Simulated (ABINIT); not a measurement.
# How the atoms sit in LaS

LaS in the cubic space group Fm3̄m, with a = 5.813 Å. The picture shows the structure after relaxing cell and atoms with PBEsol in ABINIT.

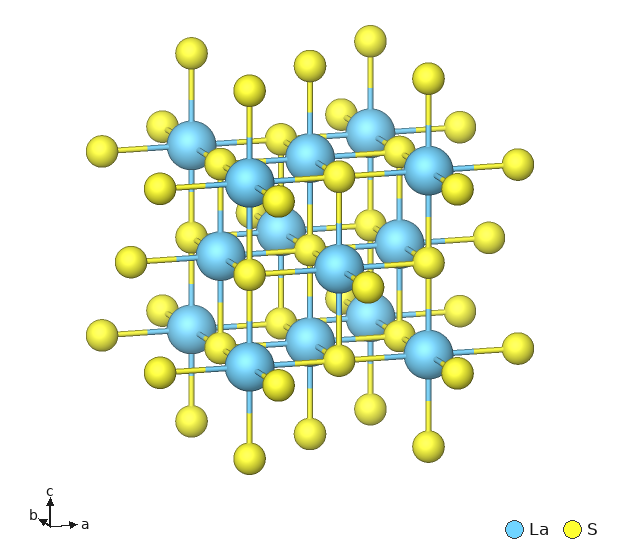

Atoms beyond the cell are drawn where they complete the neighbours of those inside.

Each La has six S neighbours, 2.91 Å away, at the corners of a regular octahedron. The LaS₆ octahedra share edges and corners with one another. Each S is bound to six La. The bonds link all atoms into one three-dimensional net.

With 4 formula units in a cell of 196.4 Å³ the density is 5.78 g/cm³.

Cost of the run (ABINIT, relax cell and atoms, PBEsol, LaS, 2 atoms, k-mesh 8×8×8, cutoff 544.2 eV): 66 s of wall time on 8 MPI ranks of Arm Neoverse V1, shared host.
